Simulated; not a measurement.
# Which axis? Three views of RhGe

RhGe (space group Pnma, No. 62); a = 5.692 Å, b = 3.383 Å and c = 6.440 Å. The picture shows the structure after relaxing cell and atoms with PBE.

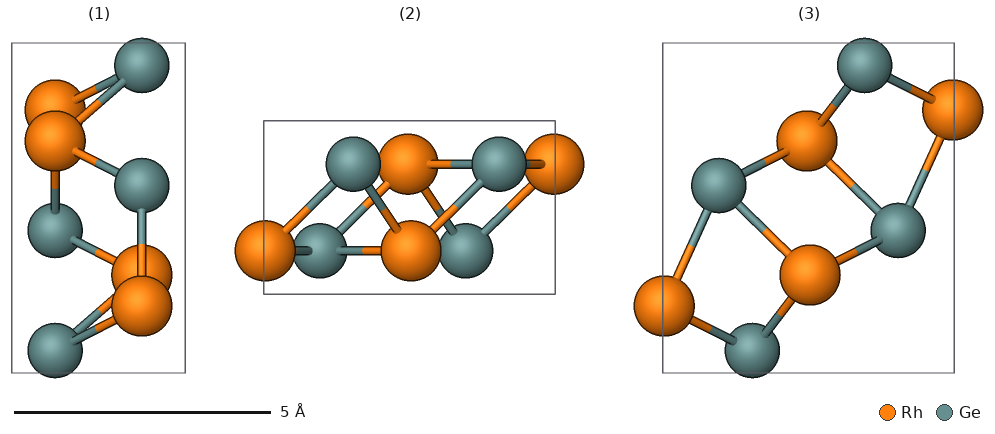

**Panel (1) looks down which axis?** Down a: its outline is spanned by b and c (3.38 by 6.44 Å), which the scale bar confirms.

**Panel (2) looks down which axis?** Down c: its outline is spanned by a and b (5.69 by 3.38 Å), which the scale bar confirms.

**Panel (3) looks down which axis?** Down b: its outline is spanned by a and c (5.69 by 6.44 Å), which the scale bar confirms.

The run (cell relaxation, PBE, GeRh, 8 atoms, k-mesh 4×8×4, cutoff 420 eV) took 27 s on 8 threads of Arm Neoverse V2, shared host.
